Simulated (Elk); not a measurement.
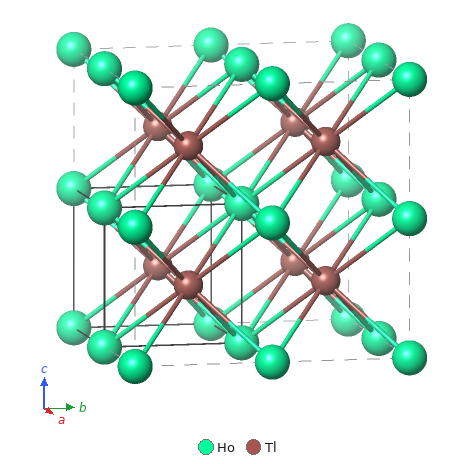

The figure gives a ball-and-stick picture of the atoms, viewed slightly off an axis. Shown are 2×2×2 repeats of the conventional unit cell, one of them outlined in solid lines. Cell: a = 3.747 Å, b = 3.747 Å, c = 3.747 Å, α = 90.00°, β = 90.00°, γ = 90.00°.

Explain the picture.

It has the composition HoTl. Its lattice is primitive cubic, its space group Pm-3m (No. 221). Prototype: caesium chloride (CsCl, B2) type. With Z = 1, the cell contains 1 Ho, 1 Tl. Ho is surrounded by eight Tl in a cubic arrangement at about 3.2 Å. Each Tl has eight Ho in a cubic arrangement at about 3.2 Å. The bonds build a three-dimensional framework.

The structure comes from a structure listed in the Materials Project. Earlier steps of the study may have refined or changed the cell and positions. It was set up as input for a calculation with Elk.

Run time: the Elk run behind this (2 atoms in its input) lasted 0.03 s of wall time on one thread of Arm Neoverse N1. Command: `OMP_NUM_THREADS=1 elk`. The host was shared with other jobs.
